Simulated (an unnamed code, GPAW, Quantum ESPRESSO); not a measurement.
# Bands by layer and vacuum level of monolayer Ta2CS2, part 7 of 8

Aim: the bands that angle-resolved photoemission would see on monolayer Ta2CS2, and the vacuum level. Spin–orbit coupling is left out of the bands unless a step names it.

unnamed code, Quantum ESPRESSO 7.5 and GPAW 26.7.0; DFT, LDA, plane-wave PAW, default files, scalar-relativistic (the session's first sound run).

So far, work function, upper face (eV): 5.54 in steps 3, 4 and 6.

## (9) The same cell in GPAW

This step: DFT, LDA, PAW datasets of GPAW, plane waves, scalar-relativistic (GPAW 26.7.0).

GPAW, with its own PAW datasets and plane waves, is a further check on the main run's cell.

run.py reads:

```python
import json
import numpy as np
from ase import Atoms
from ase.parallel import paropen
from gpaw import GPAW, PW, FermiDirac, Mixer, MixerDif, setup_paths

atoms = Atoms(['S', 'Ta', 'C', 'Ta', 'S'],
              cell=[[3.196971, -0.0, -0.0], [-1.598486, 2.768658, -0.0], [-0.0, -0.0, 20.574469]],
              scaled_positions=[[0.666667, 0.333333, 0.635633], [0.333333, 0.666667, 0.556961], [0.0, -0.0, 0.5], [0.666667, 0.333333, 0.443039], [0.333333, 0.666667, 0.364367]],
              pbc=(True, True, True))
params = dict(mode=PW(500),
              xc='LDA',
              kpts={'size': (12, 12, 1), 'gamma': True},
              occupations=FermiDirac(0.05),
              nbands=-8,
              maxiter=200,
              txt='gs.txt',
              mixer=Mixer(0.05, 8, 80))
atoms.calc = calc = GPAW(**params)
atoms.get_potential_energy()
ef = calc.get_fermi_level()
nk, ns = len(calc.get_ibz_k_points()), calc.get_number_of_spins()
out = dict(free=atoms.get_potential_energy(force_consistent=True), ef=ef, nel=calc.get_number_of_electrons(), cell=atoms.cell[:], frac=atoms.get_scaled_positions(wrap=False),
           eig=[[calc.get_eigenvalues(k, s) for k in range(nk)] for s in range(ns)], forces=atoms.get_forces(apply_constraint=False))
out['v'] = calc.get_electrostatic_potential().mean(axis=(0, 1))
out['site_potential'] = calc.get_atomic_electrostatic_potentials()
dos = calc.dos(shift_fermi_level=False)
e = ef + np.arange(-30, 12, 0.05)
out['e'], out['dos'] = e - ef, dos.raw_dos(e, width=0.15)
kpts = [[0.333333, 0.333333, 0.0], [0.316667, 0.316667, 0.0], [0.3, 0.3, 0.0], [0.283333, 0.283333, 0.0], ..., [0.35, 0.3, 0.0]]  # list cut here
bands = calc.fixed_density(kpts=kpts, symmetry='off', txt='bands.txt', convergence={'bands': -2})
out['band_e'] = [[bands.get_eigenvalues(k, s) for k in range(len(kpts))] for s in range(ns)]
bands.write('bands.gpw', mode='all')
with paropen('out.json', 'w') as f:
    json.dump(out, f, default=lambda a: a.tolist())
```

Started as:

```sh
$ OMP_NUM_THREADS=1 mpirun -n 4 gpaw python run.py > run.log
```

Numbers of over 12 decimals in the logs are rounded to 6 here.

What it wrote:

```text
__  _  _
 | _ |_)|_||  |
 |__||  | ||/\| - 26.7.0

units:  Angstrom and eV
cores:  4
OpenMP: True

Versions:

Paths:

Git-hashes:

OMP_NUM_THREADS: 1

Environment variables:
  GPAW_CPUPY:          False
  GPAW_DEBUG:          False
  GPAW_MPI_BACKEND:    cgpaw
  GPAW_MPI_OPTIONS:    None
  GPAW_NO_C_EXTENSION: False
  GPAW_NO_GPU_MPI:     False
  GPAW_TRACE:          False
  GPAW_USE_GPUS:       False

Input parameters:
  mode=PW(ecut=500.0),
  kpts=MonkhorstPack(size=(12, 12, 1), gamma=True),
  maxiter=200,
  mixer=Pulay(name='pulay', nmaxold=8, beta=0.05, weight=80, sigma=0.015, g_ss=None),
  nbands=-8,
  occupations=Occupations(name='fermi-dirac', width=0.05, fixmagmom=False),
  xc=XC(name='LDA')

Diagonalizing LCAO Hamiltonian
Converting LCAO to pw mode

            S
         Ta

       C    Ta

         S

Atoms  # Å, Bohr magnetons
|   | symbol |         x |        y |         z |    initial magnetic moments |
|---|--------|-----------|----------|-----------|-----------------------------|
| 0 |      S |  1.598487 | 0.922885 | 13.077811 | ( 0.0000,  0.0000,  0.0000) |
| 1 |     Ta | -0.000002 | 1.845773 | 11.459177 | ( 0.0000,  0.0000,  0.0000) |
| 2 |      C |  0.000000 | 0.000000 | 10.287235 | ( 0.0000,  0.0000,  0.0000) |
| 3 |     Ta |  1.598487 | 0.922885 |  9.115292 | ( 0.0000,  0.0000,  0.0000) |
| 4 |      S | -0.000002 | 1.845773 |  7.496658 | ( 0.0000,  0.0000,  0.0000) |

Unit cell  # Å
| periodic |         x |         y |         z |   lengths |     angles |
|----------|-----------|-----------|-----------|-----------|------------|
|      yes |  3.196971 | -0.000000 | -0.000000 |  3.196971 |  90.000000 |
|      yes | -1.598486 |  2.768658 | -0.000000 |  3.196971 |  90.000000 |
|      yes | -0.000000 | -0.000000 | 20.574469 | 20.574469 | 120.000009 |

Number of symmetries: 2
Symmetry operations  # r_c * U_cc + t_c -> r_c
|   | kind |            matrix            |
|---|------|------------------------------|
| 0 |  E   |  1, 0, 0,  0, 1, 0,  0, 0, 1 |
| 1 |  i   | -1, 0, 0,  0,-1, 0,  0, 0,-1 |

BZ-sampling:
  Number of BZ points: 144
  Number of IBZ points: 74

  Monkhorst-Pack size: [12, 12, 1]
  Monkhorst-Pack shift: [0.041667, 0.041667, 0.0]

K-points  # in reciprocal-cell coordinates
|     |                                coordinates |     weight |
|-----|--------------------------------------------|------------|
|   0 | ( -0.00000000,  -0.00000000,   0.00000000) | 0.00694444 |
|   1 | ( -0.00000000,   0.08333333,   0.00000000) | 0.01388889 |
|   2 | ( -0.00000000,   0.16666667,   0.00000000) | 0.01388889 |
|   3 | ( -0.00000000,   0.25000000,   0.00000000) | 0.01388889 |
|   4 | ( -0.00000000,   0.33333333,   0.00000000) | 0.01388889 |
|   5 | ( -0.00000000,   0.41666667,   0.00000000) | 0.01388889 |
|   6 | ( -0.00000000,   0.50000000,   0.00000000) | 0.00694444 |
|   7 | (  0.08333333,  -0.41666667,   0.00000000) | 0.01388889 |
|   8 | (  0.08333333,  -0.33333333,   0.00000000) | 0.01388889 |
|   9 | (  0.08333333,  -0.25000000,   0.00000000) | 0.01388889 |
| ... |                                            |            |
|  73 | (  0.50000000,   0.50000000,   0.00000000) | 0.00694444 |

Plane wave coefficients: 4652
Cutoff: 500.0 eV

Spin-components: 1 (collinear spins)
Bands:           29
Projectors:      27
Spin-degeneracy: 2
Datatype:        complex128

  Storage: CPU
  Wave functions: 157_705_248 bytes (39_426_312 per core)
  Projectors: 163_143_360 bytes (40_785_840 per core)

Parallelization:
  kpt:    4
  domain: 1
  band:   1

Density:
  Valence electrons: 42.0
  Components: 1
  Grid points: [ 18  18 108]
  Charge: 0.0  # |e|

Potential:
  Grid points: [ 18  18 108]

species:
  S:
    name:    Sulfur
    Z:       16.0
    valence: 6
    core:    10
    charge:  0.0  # [|e|]
    file:    S.LDA.gz
    compensation charges:
      type: gauss
      rc: 0.24  # [Å]
      lmax: 2
    cutoffs:
      filter: 1.77  # [Å]
      core: 1.66  # [Å]
    projectors
    | kind |    occ | energy [eV] | rcut [Å] |
    |------|--------|-------------|----------|
    |   3s |  2.000 |     -17.278 |    0.974 |
    |   3p |  4.000 |      -7.106 |    0.979 |
    |    s |        |       9.933 |    0.974 |
    |    p |        |      20.105 |    0.979 |
    |    d |        |       0.000 |    0.900 |

    Using partial waves for S as LCAO basis

  Ta:
    name:    Tantalum
    Z:       73.0
    valence: 13
    core:    60
    charge:  0.0  # [|e|]
    file:    Ta.LDA.gz
    compensation charges:
      type: gauss
      rc: 0.42  # [Å]
      lmax: 2
    cutoffs:
      filter: 2.36  # [Å]
      core: 3.45  # [Å]
    projectors
    | kind |    occ | energy [eV] | rcut [Å] |
    |------|--------|-------------|----------|
    |   5s |  2.000 |     -72.979 |    1.365 |
    |   6s |  2.000 |      -5.599 |    1.365 |
    |   5p |  6.000 |     -39.590 |    1.349 |
    |   6p |  0.000 |      -1.483 |    1.349 |
    |   5d |  3.000 |      -3.794 |    1.307 |
    |    d |        |      23.417 |    1.307 |

    Using partial waves for Ta as LCAO basis

  C:
    name:    Carbon
    Z:       6.0
    valence: 4
    core:    2
    charge:  0.0  # [|e|]
    file:    C.LDA.gz
    compensation charges:
      type: gauss
      rc: 0.20  # [Å]
      lmax: 2
    cutoffs:
      filter: 1.14  # [Å]
      core: 1.14  # [Å]
    projectors
    | kind |    occ | energy [eV] | rcut [Å] |
    |------|--------|-------------|----------|
    |   2s |  2.000 |     -13.639 |    0.635 |
    |   2p |  2.000 |      -5.414 |    0.635 |
    |    s |        |      13.573 |    0.635 |
    |    p |        |      21.797 |    0.635 |
    |    d |        |       0.000 |    0.635 |

    Using partial waves for C as LCAO basis

Reference energy: -870512.609588  # eV

eigensolver:
  PPCG
  Converge bands: occupied
  niter=2

density mixing:
  Pulay-Mixer
  Linear mixing parameters: 0.05
  Old densities: 8
  Fourier metric: weight=80, sigma=0.015

occupation numbers:
  Fermi-Dirac:
    width: 0.0500  # eV

poisson solver:
  ecut: 4000.0  # eV

xc functional:
  name: None

convergence criteria:
- Maximum [total energy] change in last 3 cyles: 0.0005 eV / valence electron
- Maximum integral of absolute [dens]ity change: 0.0001 electrons / valence electron
- Maximum integral of absolute [eigenst]ate change: 4e-08 eV^2 / valence electron
maximum number of iterations: 200

SCF iterations
|iter     |      energy | eigst |  dens |
|---------|-------------|-------|-------|
|iter:   1|  -49.155210 | +0.29 |       |
|iter:   2|  -48.323837 | -1.30 | -1.02 |
|iter:   3|  -46.539436 | -0.53 | -1.07 |
|iter:   4|  -46.388158 | -1.63 | -1.39 |
|iter:   5|  -46.363832 | -2.33 | -1.56 |
|iter:   6|  -46.349213 | -2.17 | -1.61 |
|iter:   7|  -46.348357c| -3.43 | -2.00 |
|iter:   8|  -46.348490c| -2.94 | -2.05 |
|iter:   9|  -46.347297c| -3.61 | -2.67 |
|iter:  10|  -46.347441c| -3.83 | -2.90 |
|iter:  11|  -46.347165c| -4.38 | -2.97 |
|iter:  12|  -46.347165c| -5.52 | -3.67 |
|iter:  13|  -46.347171c| -5.72 | -3.70 |
|iter:  14|  -46.347169c| -6.39 | -4.21c|
|iter:  15|  -46.347168c| -6.75 | -4.41c|
|iter:  16|  -46.347168c| -7.09 | -4.54c|
|iter:  17|  -46.347168c| -7.51c| -5.18c|

Converged in 17 steps
Energy contributions relative to reference atoms: (reference = -870512.609588)

Energy contributions:
  Kinetic:          53.839826
  Coulomb:         -54.147728
  Zero:             -0.401994
  External:          0.000000
  Xc:              -45.629884
  Entropy:          -0.014778
  Spinorbit:         0.000000
  ----------------------------
  Free energy:     -46.354557
  Extrapolated:    -46.347168

dipole moment: (-3.169108, -5.489057, -0.000019)  # |e|*Ang

Fermi level: 0.842
Eigenvalues  # (at kpt = [-0.000, -0.000, 0.000])
| band index |      eig [eV] | occ [0-2] |
|------------|---------------|-----------|
|          0 |       -67.400 |     2.000 |
|        ... |               |           |
|         15 |        -1.477 |     2.000 |
|         16 |        -1.327 |     2.000 |
|         17 |        -1.327 |     2.000 |
|         18 |         0.104 |     2.000 |
|         19 |         0.104 |     2.000 |
|         20 |         0.580 |     1.990 |
|         21 |         0.762 |     1.667 |
|         22 |         0.762 |     1.667 |
|         23 |         2.713 |     0.000 |
|         24 |         2.713 |     0.000 |
|         25 |         3.003 |     0.000 |
|         26 |         4.090 |     0.000 |
|         27 |         4.090 |     0.000 |
|         28 |         5.393 |     0.000 |

No gap
No difference between direct/indirect transitions

Forces  # eV/Ang
|        x |        y |        z |
|----------|----------|----------|
| -0.00002 |  0.00001 |  0.13779 |  # S    0
|  0.00003 | -0.00001 |  0.05460 |  # Ta   1
|  0.00000 |  0.00000 |  0.00000 |  # C    2
| -0.00003 |  0.00001 | -0.05460 |  # Ta   3
|  0.00002 | -0.00001 | -0.13779 |  # S    4

  Forces:   0.307  #

Max RSS: 351.348  # MiB
```

Numbers from this step:

| Property | Result |
| --- | --- |
| free energy | -46.35 eV |
| Fermi energy | 0.8425 eV |
| work function, upper face | 5.550 eV |
| work function, lower face | 5.550 eV |
| DOS at the Fermi level | 1.749 states/eV/cell |

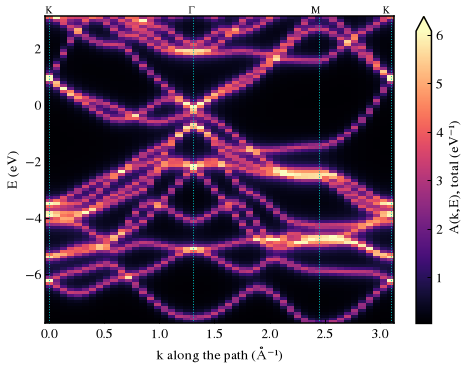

A(k,E), total over k along the path and E. Zero: Fermi level.

Peaks of A(k,E) at the labelled points: for each region the eleven nearest the zero at most, each over 6 % of that point's highest, and the highest may be left out; weight and spread sum the levels within three half widths or 0.3 eV, so near peaks share levels. Peaks of the spectral function, the first 40 of 66 rows:

```csv
point,weight on,E (eV),A (1/eV),weight near the peak,rms spread of levels (eV)
K,total,-6.26,6.471,2,0
K,total,-5.36,5.956,2,0.03
K,total,-4.16,4.13,3,0.133
K,total,-3.88,7.2,3,0.133
K,total,-3.52,6.916,2,0
K,total,0.94,8.968,3,0.026
K,top,-6.26,1.013,0.304,0
K,top,-5.38,2.673,0.908,0.03
K,top,-3.88,2.798,0.954,0.105
K,top,-3.52,3.026,0.888,0
K,top,0.92,2.245,0.755,0.027
K,middle,-6.26,4.445,1.392,0
K,middle,-5.36,0.624,0.185,0.029
K,middle,-4.16,2.345,1.092,0.136
K,middle,-3.9,1.607,1.092,0.136
K,middle,-3.52,0.865,0.224,0
K,middle,0.94,4.533,1.49,0.023
Γ,total,-7.54,3.184,1,0
Γ,total,-5.12,6.394,2,0
Γ,total,-4.12,3.285,1,0
Γ,total,-2.18,7.454,3,0.071
Γ,total,-0.74,6.708,2,0
Γ,total,-0.08,7.295,3,0.086
Γ,total,1.88,6.732,3,0.136
Γ,total,2.16,3.923,3,0.136
Γ,top,-7.54,0.797,0.25,0
Γ,top,-5.12,0.866,0.266,0
Γ,top,-4.12,1.391,0.43,0
Γ,top,-2.18,3.012,1.207,0.07
Γ,top,-0.74,1.616,0.469,0
Γ,top,-0.08,2.923,1.125,0.08
Γ,top,1.88,2.123,0.872,0.128
Γ,top,2.16,0.98,0.872,0.128
Γ,middle,-7.54,1.59,0.499,0
Γ,middle,-5.12,4.661,1.467,0
Γ,middle,-4.12,0.503,0.14,0
Γ,middle,-2.18,1.431,0.586,0.072
Γ,middle,-0.74,3.476,1.062,0
Γ,middle,-0.26,1.743,0.75,0.09
Γ,middle,-0.1,1.474,0.75,0.09
```

The planar mean, electrostatic potential oscillates, so the rows of the table below give means over windows of 1.71 Å about each position, cut where the curve ends. Its maxima inside the range that stand out by 2 % of the span (Å: eV): 8.2: -5.92, 9.9: -9.83, 10.7: -9.83, 12.4: -5.92. Its minima: 7.5: -18.6, 9.1: -22.9, 10.3: -13.0, 11.4: -22.9, 13.0: -18.6.

From the Fermi level. The planar mean, electrostatic potential by z; means over each step:

| z (Å) | planar mean, electrostatic potential (eV) |
| --- | --- |
| 0.85 | 5.55 |
| 2.56 | 5.55 |
| 4.28 | 5.54 |
| 5.98 | 4.38 |
| 7.70 | -10.1 |
| 9.41 | -15.8 |
| 11.12 | -15.8 |
| 12.82 | -10.4 |
| 14.54 | 4.16 |
| 16.25 | 5.54 |
| 17.96 | 5.55 |
| 19.66 | 5.55 |

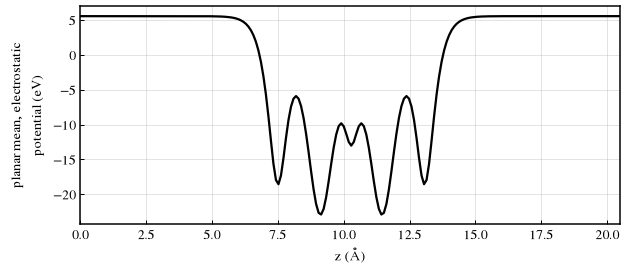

Planar mean, electrostatic potential, plotted against z.

The DOS has structure finer than the step of the table below, so its rows give means over 1 eV, whole bins alone (the curve runs from -16.1 to 2.9 eV). Peaks (eV: height): -12.9: 3.76, -11.9: 3.4, -6.5: 2.30, -5.9: 4.00, -4.9: 7.50, -2.5: 5.20, 2.1: 4.41.

Table of DOS by E, zero at the Fermi level; means over each step:

```
E (eV)  DOS (states/eV/cell)
   -15                 0.110
   -14                 0.860
   -13                  2.69
   -12                  1.76
   -11                 0.580
   -10                     0
    -9                     0
    -8                 0.229
    -7                  1.32
    -6                  2.27
    -5                  4.65
    -4                  3.17
    -3                  3.61
    -2                  2.74
    -1                  1.62
     0                  1.14
     1                  1.28
     2                  3.02
```

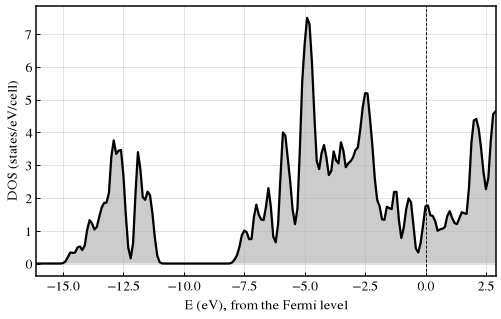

DOS, plotted against E.

Levels are drawn here with a half width of 0.1 eV, so heights of A(k,E) don't compare between steps with other widths.

(Continued in part 8 of 8.)

[Logs are printed without paths, hosts, clocks, repeated set-up lines and the standing remarks that a program may print on its own settings, such as how far it seeks lower states.]

[Hosts, paths, dates, database ids (printed as entryN), source tags and the programs' standing remarks are cut or masked in the printed files.]

[Maps of the electrostatic potential energy from the unnamed code leave out the sawtooth potential of an applied field or a dipole correction, so their vacuum need not be flat; work functions include it.]
